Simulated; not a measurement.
# VMo3Se8: from a guess to a relaxed structure

Aim: relax a trial structure of VMo3Se8 and see where it ends.

Computed with an electronic-structure code (DFT PBE, scalar-relativistic, plane waves, PAW, unless a step's input says otherwise).

## 1. The system as given

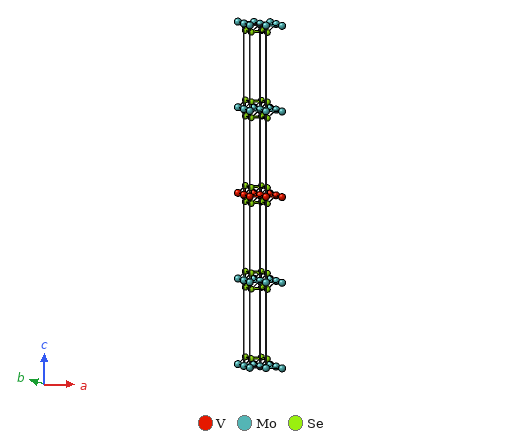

Start, viewed slightly off an axis; vanadium red, molybdenum teal, selenium green. 2×2×1 cells are drawn. Atoms on the faces are drawn again on the opposite ones.

Structure file:

```
CELL_PARAMETERS angstrom
2.52054 0.00000 0.00000
-1.26027 2.18285 0.00000
0.00000 0.00000 53.41517
ATOMIC_POSITIONS crystal
V 0.00000 0.00000 0.50000
Mo 0.00000 0.00000 0.75000
Mo 0.00000 0.00000 0.00000
Mo 0.00000 0.00000 0.25000
Se 0.33333 0.66667 0.77350
Se 0.33333 0.66667 0.02350
Se 0.33333 0.66667 0.27350
Se 0.33333 0.66667 0.52350
Se 0.33333 0.66667 0.97650
Se 0.33333 0.66667 0.22650
Se 0.33333 0.66667 0.47650
Se 0.33333 0.66667 0.72650
```

The start is an ordering of an alloy on its end members' structure types: elements ordered on the sites of the MoSe2 type, V/Mo on Mo (P-6m2, No. 187).

## 2. The guess as it stands, on a coarse mesh

The input, input.yaml:

```yaml
crystal:
  lattice:
    - [2.52054046, 0.0, 0.0]
    - [-1.26027023, 2.18285207, 0.0]
    - [0.0, 0.0, 53.41517071]
  atoms:
    - { symbol: V, position: [0.0, 0.0, 0.5], spin: -2.0 }
    - { symbol: Mo, position: [0.0, 0.0, 0.75], spin: 1.0 }
    - { symbol: Mo, position: [0.0, 0.0, 0.0], spin: 1.0 }
    - { symbol: Mo, position: [0.0, 0.0, 0.25], spin: 1.0 }
    - { symbol: Se, position: [0.33333333, 0.66666667, 0.77350308] }
    - { symbol: Se, position: [0.33333333, 0.66666667, 0.02350308] }
    - { symbol: Se, position: [0.33333333, 0.66666667, 0.27350308] }
    - { symbol: Se, position: [0.33333333, 0.66666667, 0.52350308] }
    - { symbol: Se, position: [0.33333333, 0.66666667, 0.97649692] }
    - { symbol: Se, position: [0.33333333, 0.66666667, 0.22649692] }
    - { symbol: Se, position: [0.33333333, 0.66666667, 0.47649692] }
    - { symbol: Se, position: [0.33333333, 0.66666667, 0.72649692] }
basis:
  ecutwfc: 420
kpoints:
  mp_grid: { grid: [6, 6, 1] }
hamiltonian:
  xc: pbe
scf:
  occupations: { method: gaussian, width: 0.1 }
  lower_state_search: "off"
output:
  forces: true
  stress: true
  eigenvalues: true
  populations: true
magnetization:
  spin_polarized: true
```

Started as:

```sh
$ dft run input.yaml --threads 4 --pin off --max-ram 8192MiB --backend cpu --events-out ev --progress --plain --runs-dir out
```

Output, cut to the lines that bear on the results:

```text
[...]
SCF converged after 28 iterations
an eigenvalue changed by more than its tolerance at an iteration that met the thresholds in force, so the SCF went on 1 time: the last check found none over its tolerance
Magnetization: -0.4482 μB (91.2759 up, 91.7241 down)
Absolute magnetization: 0.4489 μB (∫|ρ↑−ρ↓|, with the PAW one-centre terms)
Spin contamination: 0.0046 ħ² per cell (⟨S²⟩ above its minimum at these occupations)
[...]
Free energy (F): -61428.550142 eV
[...]
E sigma→0 (E₀):  -61428.539564 eV
Entropy (-TS):   -0.021156 eV (-1.763 meV/atom)
Fermi energy:    9.085123 eV
[...]
--- Forces (eV/Å), atoms counted from 1 ---
  atom   1  V      0.00000000     0.00000000     0.00000000
[...]
--- Stress (GPa, compression-positive) ---
      190.278935       0.000000      -0.000000
        0.000000     190.278935       0.000000
       -0.000000       0.000000     199.016822
  P = ⅓ Tr σ = 193.1916 GPa (1931.916 kbar)
--- Band table (eV; the first three rows and the last of 14) ---
[...]
--- Löwdin populations: 12 sites ---
  site symbol       q [e]    m [muB]
     0      V     13.5382    -0.2317
     1     Mo     14.8189     0.0000
     2     Mo     14.8189     0.0000
     3     Mo     14.8189     0.0000
     4     Se     15.4268    -0.0000
     5     Se     15.4269    -0.0000
     6     Se     15.4235     0.0000
     7     Se     15.5496    -0.1009
     8     Se     15.4269    -0.0000
     9     Se     15.4268    -0.0000
    10     Se     15.5496    -0.1009
    11     Se     15.4235     0.0000
  spilling = 0.007386 (of n_electrons = 183.000000)
```

Wall time 79 s (4 threads of Intel Xeon at 2.70GHz, shared host); peak memory 1.2 GiB.

By site:

```
atom  moment in the atom's sphere (μB)  Löwdin electrons
  V1                             -0.15             13.54
 Mo2                              0.00             14.82
 Mo3                              0.00             14.82
 Mo4                              0.00             14.82
 Se5                              0.00             15.43
 Se6                              0.00             15.43
 Se7                              0.00             15.42
 Se8                             -0.04             15.55
 Se9                              0.00             15.43
Se10                              0.00             15.43
Se11                             -0.04             15.55
Se12                              0.00             15.42
```

The Löwdin counts miss 1.35 of the 183 electrons, which the atomic orbitals do not span, so they are no charges.

The probe gives pressure 193.2 GPa, largest force 40.07 eV/Å, gap on this mesh none (metal). A guess like this is first relaxed loosely on the coarse mesh.

## 3. Coarse relaxation

input.yaml: that of step 2 with these lines changed.

```diff
@@ -34 +34,6 @@
   spin_polarized: true
+relax:
+  adjacent_minimum: "off"
+  f_tol: 0.04
+  max_steps: 70
+  cell: { stress_tol: 0.4 }
```

Started as:

```sh
$ dft run input.yaml --threads 4 --pin off --max-ram 8192MiB --backend cpu --events-out ev --progress --plain --runs-dir out
```

Output:

```text
Warning: RAYON_NUM_THREADS=4 ignored (pool sized by the plan → 4); use --threads N
Engine: dft, x86_64-unknown-linux-gnu
Pseudopotentials: kind: paw
Pseudopotential: V, paw, valence charge 13, recommended cutoff 420 eV (normal), V.paw
Pseudopotential: Mo, paw, valence charge 14, recommended cutoff 420 eV (normal), Mo.paw
Pseudopotential: Se, paw, valence charge 16, recommended cutoff 420 eV (normal), Se.paw
Functional definition: PBE
  parameter kappa = 0.804
  parameter beta = 0.06672455060314922
  exchange = pbe_x(kappa = kappa, mu = beta*pi^2/3)
  correlation = pbe_c(beta = beta)
Crystal: 12 atoms, lattice volume = 293.889 Å³
Basis set: ecut = 420 eV, 5777 PW (Γ), exchange–correlation on 36×36×720 points (8 copies of the dense FFT grid, shifted against one another)
Bands: 113, of which v1, the nominal top of the filled ones, is band 92 counted from 1 (91 counted from 0)
Symmetry: 12 space group operations
Space group: P-6m2 (ITA 187), of the structure as read, at distance tolerance 6.6e-5 Å
Magnetic group: BNS 187.209 (UNI 1439), of the structure as read, at distance tolerance 6.6e-5 Å
k-points: 7 of 36 (time reversal used)
Non-local potential: V, projectors of the file, l = 0: 3, l = 1: 2, l = 2: 3, l = 3: 1
Non-local potential: Mo, projectors of the file, l = 0: 3, l = 1: 2, l = 2: 2, l = 3: 1
Non-local potential: Se, projectors of the file, l = 0: 2, l = 1: 2, l = 2: 3, l = 3: 1
PAW form: soft (Blöchl's): semilocal exchange-correlation on the pseudo side does not see the compensation charge
PAW one-centre angular grid: V, 590 points (default); XC on 64 Gauss nodes
PAW one-centre angular grid: Mo, 590 points (default); XC on 64 Gauss nodes
PAW one-centre angular grid: Se, 590 points (default); XC on 64 Gauss nodes
Starting moments: Σ|m| = 5 μB on 4 of 12 sites
Initial wavefunctions: pseudopotential atomic-orbital guess
Functional: x = pbe(κ = 0.804, μ = 0.2195149727645171), c = pbe(β = 0.06672455060314922)
SCF iter   1: F=—  HF=-61440.055856 eV  |F-HF|=—  |Δ(HF+E_count)|=         —  Δρ=7.43e-2 (↑7.43e-2 ↓4.37e-2)  dr2=3.36e2  dr2_m=2.75e0  M=-0.432 μB ∫|m|=1.093 μB  β_m=0.30  ethr=3.10e-3  ⟨swp⟩=14.4  Hψ=10826  notcnv=0  defer=67
preconditioner: auto → Resta (q_TF=auto, 2.521 Å⁻¹)  ε∞=2.6  [insulator: Δε(μ)=0.294 eV  Ē_g=14.399 eV  σ=0.100 eV  W_gap=0.87  n_scr=42 (ndim 8)  ℏωp=18.3 eV  f_vac=0.555  D(μ)=0.72/eV (n_scr^D=10)  ε∞_Penn≈2.6  vacuum switching on, ρ_ref=1.5e-2 e/Å³]
spin=Collinear: Resta preconditioning applied to the charge; magnetization (m = ρ↑ − ρ↓) channel mixes plain (no charge-response kernel on spin).
SCF iter   2: F=—  HF=-63273.079307 eV  |F-HF|=—  |Δ(HF+E_count)|=    1.83e3  Δρ=6.29e-1 (↑6.02e-1 ↓6.29e-1)  dr2=3.62e5  dr2_m=2.81e0  M=0.262 μB ∫|m|=0.586 μB  β_m=0.30  ethr=3.10e-3  ⟨swp⟩=45.9  Hψ=36083  notcnv=52  defer=271
SCF iter   3: F=—  HF=-61513.839988 eV  |F-HF|=—  |Δ(HF+E_count)|=    1.76e3  Δρ=1.17e-1 (↑8.85e-2 ↓1.17e-1)  dr2=7.21e3  dr2_m=1.25e0  M=0.584 μB ∫|m|=0.731 μB  β_m=0.30  ethr=3.10e-3  ⟨swp⟩=15.3  Hψ=9865  notcnv=0  defer=198
SCF iter   4: F=—  HF=-61672.888039 eV  |F-HF|=—  |Δ(HF+E_count)|=    1.59e2  Δρ=1.48e-1 (↑1.48e-1 ↓1.44e-1)  dr2=2.76e4  dr2_m=1.89e-1  M=-0.488 μB ∫|m|=0.799 μB  β_m=0.30  ethr=3.10e-3  ⟨swp⟩=12.2  Hψ=9654  notcnv=0  defer=192
SCF iter   5: F=—  HF=-61433.563503 eV  |F-HF|=—  |Δ(HF+E_count)|=    2.39e2  Δρ=2.29e-2 (↑2.14e-2 ↓2.29e-2)  dr2=2.20e2  dr2_m=3.81e-1  M=-0.036 μB ∫|m|=0.289 μB  β_m=0.30  ethr=3.10e-3  ⟨swp⟩=8.3  Hψ=4671  notcnv=0  defer=197
SCF iter   6: F=—  HF=-61429.715078 eV  |F-HF|=—  |Δ(HF+E_count)|=    3.85e0  Δρ=1.67e-2 (↑1.67e-2 ↓1.47e-2)  dr2=1.27e2  dr2_m=2.19e-1  M=-0.003 μB ∫|m|=0.223 μB  β_m=0.30  ethr=3.10e-3  ⟨swp⟩=5.5  Hψ=2628  notcnv=0  defer=205
SCF iter   7: F=—  HF=-61431.413259 eV  |F-HF|=—  |Δ(HF+E_count)|=    1.70e0  Δρ=2.47e-2 (↑1.62e-2 ↓2.47e-2)  dr2=4.14e2  dr2_m=1.20e-1  M=-0.024 μB ∫|m|=0.175 μB  β_m=0.30  ethr=3.10e-3  ⟨swp⟩=4.5  Hψ=3413  notcnv=0  defer=207
Mixer restart at iter 7: flushing history
[... 54 lines left out ...]
Absolute magnetization: 1.2916 μB (∫|ρ↑−ρ↓|, with the PAW one-centre terms)
Spin contamination: 0.0359 ħ² per cell (⟨S²⟩ above its minimum at these occupations)
Per-site moments (μB) at R_I (Å): [(-0.9067502816200756, 1.03108603272807), (-7.412572343215165e-5, 1.0488082974898394), (8.866904452795247e-6, 1.0488011301164817), (-7.412572343201784e-5, 1.048808297489837), (7.769534864230445e-7, 1.0488082974898394), (4.315651162148379e-7, 1.0488011301164817), (-0.00017990223136818732, 1.0488924701217481), (0.05403081614287082, 1.03108603272807), (4.3156511587284734e-7, 1.0488011301164826), (7.769534861499104e-7, 1.048808297489837), (0.05403081614287037, 1.0310860327280702), (-0.0001799022313686327, 1.0488924701217492)]
Free energy (F): -61541.392625 eV
Harris-Foulkes:  -61541.392625 eV  (|F-HF|=4.91e-9)
Internal energy: -61541.389070 eV  (E = F + TS)
E sigma→0 (E₀):  -61541.390848 eV
Entropy (-TS):   -0.003554 eV (-0.296 meV/atom)
Fermi energy:    8.156427 eV
--- Per-component energies (eV) ---
  E_band       = -4012.341698
  E_kinetic    = 2607.053125
  E_local      = -34981.550351  (includes V_loc(G=0)·N_el)
  E_nonlocal   = -4380.533870
  E_hartree    = 16630.725989
  E_xc         = -1515.518275
  E_vxc        = -1639.028842  (∫ρ·V_xc dr)
  E_paw        = -26007.972291  (= ΣΔE_a)
  E_vpaw       = 1120.267213  (= ΣTr[D̂ρ^β])
  E_aug_tail   = -0.004266  (compensation charges beyond the density's cutoff)
  E_ewald      = -13893.589131
  E_smearing   = -0.003554  (= −TS)
  E_closure    = 0.000000  (closes the sum)
  Σ components = -61541.392625   (vs F -61541.392625, Δ=0.00e0)
--- Forces (eV/Å), atoms counted from 1 ---
  atom   1  V      0.00000000     0.00000000     0.00000000
  atom   2  Mo    -0.00000000     0.00000000    -0.00085326
  atom   3  Mo    -0.00000000     0.00000000     0.00000000
  atom   4  Mo    -0.00000000     0.00000000     0.00085326
  atom   5  Se    -0.00000000     0.00000000     0.00165850
  atom   6  Se     0.00000000     0.00000000     0.00260611
  atom   7  Se    -0.00000000     0.00000000     0.00307506
  atom   8  Se     0.00000000     0.00000000     0.00126327
  atom   9  Se    -0.00000000     0.00000000    -0.00260611
  atom  10  Se    -0.00000000     0.00000000    -0.00165850
  atom  11  Se     0.00000000     0.00000000    -0.00126327
  atom  12  Se    -0.00000000     0.00000000    -0.00307506
  max |Σ_I F_I| component: 3.77e-17 eV/Å
--- Stress (GPa, compression-positive) ---
        0.028702      -0.000000      -0.000000
       -0.000000       0.028702      -0.000000
       -0.000000      -0.000000       0.020931
  P = ⅓ Tr σ = 0.0261 GPa (0.261 kbar)
--- Band table (eV; the first three rows and the last of 14) ---
[... 4 lines left out ...]
--- Relaxed structure (25 steps of the walk, 23 accepted, 2 SCFs on fresh bases) ---
  F+E_penalty+E_count = -61541.39262462 eV   max|allowed force component| = 3.075e-3 eV/Å   (the final SCF, on the basis selected at the relaxed cell)
  cell:  # Å, volume = 306.8469 Å³
    - [3.3244676812222367, -2.0711661102114785e-32, 1.947042171761673e-34]
    - [-1.6622338406111183, 2.8790734659988035, -3.2663527245395934e-18]
    - [-4.126162290420893e-33, -7.992881917796757e-17, 32.058775381741945]
  atoms:
    - { symbol: V, position: [3.700743442989864e-17, 3.2895496857430723e-17, 0.4999999999999999] }
    - { symbol: Mo, position: [3.688060714218949e-17, 3.2641842282012143e-17, 0.7494397996119692] }
    - { symbol: Mo, position: [3.700743442989879e-17, 3.2895496857430847e-17, -1.4276010314026963e-19] }
    - { symbol: Mo, position: [3.71342617176082e-17, 3.3149151432849556e-17, 0.2505602003880307] }
    - { symbol: Se, position: [0.3333333333333334, 0.6666666666666667, 0.8014541533512092] }
    - { symbol: Se, position: [0.3333333333333334, 0.6666666666666667, 0.05201352733385462] }
    - { symbol: Se, position: [0.3333333333333334, 0.6666666666666667, 0.3025842587569076] }
    - { symbol: Se, position: [0.3333333333333334, 0.6666666666666667, 0.5499471538156872] }
    - { symbol: Se, position: [0.3333333333333334, 0.6666666666666667, 0.9479864726661453] }
    - { symbol: Se, position: [0.3333333333333334, 0.6666666666666667, 0.19854584664879088] }
    - { symbol: Se, position: [0.3333333333333334, 0.6666666666666667, 0.4500528461843125] }
    - { symbol: Se, position: [0.3333333333333334, 0.6666666666666667, 0.697415741243092] }
--- Löwdin populations: 12 sites ---
  site symbol       q [e]    m [muB]
     0      V     12.3596    -1.1551
     1     Mo     13.7404    -0.0001
     2     Mo     13.7407     0.0000
     3     Mo     13.7404    -0.0001
     4     Se     16.0453    -0.0000
     5     Se     16.0440     0.0000
     6     Se     16.0405    -0.0001
     7     Se     16.2269     0.0990
     8     Se     16.0440     0.0000
     9     Se     16.0453    -0.0000
    10     Se     16.2269     0.0990
    11     Se     16.0405    -0.0001
  spilling = 0.003855 (of n_electrons = 183.000000)
```

Run time: 20 min. Hardware: 4 threads of Intel Xeon at 2.70GHz, shared host; peak memory 1.4 GiB.

Relaxation path:

```
step  E - E(step 1) (eV/cell)  largest force component (eV/Å)  pressure (GPa)  volume (Å³)
   1                   0.0000                         40.0656          193.19       293.89
   2                 -69.5209                         15.4366           88.22       333.92
   3                 -94.6383                          6.2776           41.44       382.95
   4                -104.5627                          2.4737           20.30       423.14
   5                -108.9458                          0.7648            8.56       461.89
   6                -110.6263                          0.2553            1.84       490.87
   7                -110.9132                          0.2350           -0.01       484.61
   8                -111.0517                          0.1986            0.27       461.58
   9                -111.1463                          0.2421            0.39       440.88
  10                -111.2330                          0.1501            0.41       417.57
  11                -111.3001                          0.0573           -0.33       398.16
  12                -111.2944                          0.5457            1.48       374.14
  13                -111.3318                          0.0500           -0.15       385.88
  14                -111.3581                          0.0770            0.08       373.97
  15                -111.3921                          0.1328            0.35       356.64
  16                -111.4298                          0.2313            0.90       332.89
  17                -111.4552                          0.2035            0.85       320.05
  18                -111.4212                          0.6698           -1.38       305.86
  19                -111.4791                          0.0736           -0.24       311.42
  20                -111.4977                          0.0756            0.45       298.89
  21                -111.5089                          0.2026            0.91       283.58
  22                -111.5168                          0.0139            0.02       285.25
  23                -112.4858                          0.0165            4.12       285.25
  24                -112.6768                          0.0064            2.67       291.22
  25                -112.8384                          0.0187            0.32       305.04
  26                -112.8400                          0.0033            0.03       306.85
  27                -112.8425                          0.0031            0.03       306.85
```

Step 1 is the start. Steps 23, 27 each repeat the geometry before them on a plane-wave basis chosen anew, so the energy can jump there without any move. Steps 12, 18 were tried and not accepted.

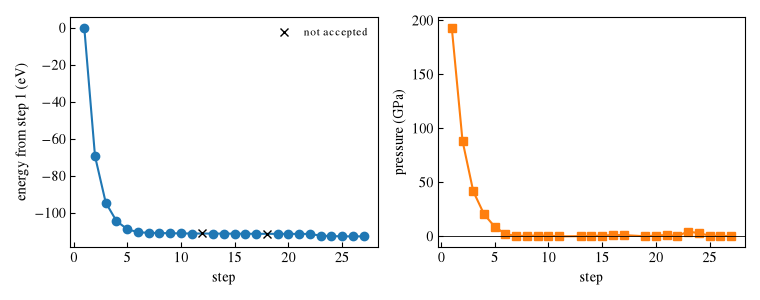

Energy and pressure along the relaxation.

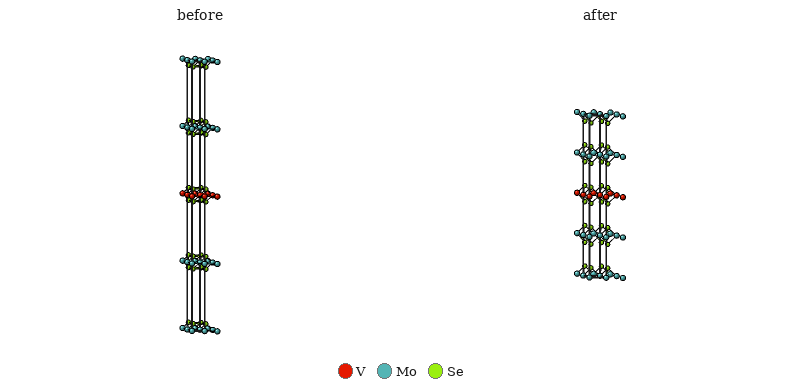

The structure before (left) and after (right) the relaxation, drawn at the same scale.

|  | before | after | change |
| --- | --- | --- | --- |
| a (Å) | 2.521 | 3.324 | +31.9 % |
| b (Å) | 2.521 | 3.324 | +31.9 % |
| c (Å) | 53.415 | 32.059 | -40.0 % |
| volume (Å³/atom) | 24.49 | 25.57 | +4.4 % |
| shortest distance (Å) | 1.922 | 2.500 | +30.1 % |
| space group (0.01 Å) | P-6m2 | P-6m2 | same |

The run keeps the 12 symmetry operations of the start, so it could not have lowered the symmetry.

Per atom:

```
atom  moment in the atom's sphere (μB)  Löwdin electrons
  V1                             -0.91             12.36
 Mo2                              0.00             13.74
 Mo3                              0.00             13.74
 Mo4                              0.00             13.74
 Se5                              0.00             16.05
 Se6                              0.00             16.04
 Se7                              0.00             16.04
 Se8                              0.05             16.23
 Se9                              0.00             16.04
Se10                              0.00             16.05
Se11                              0.05             16.23
Se12                              0.00             16.04
```

The Löwdin counts miss 0.71 of the 183 electrons, which the atomic orbitals do not span, so they are no charges.

(Part 1 of 3 ends here.)
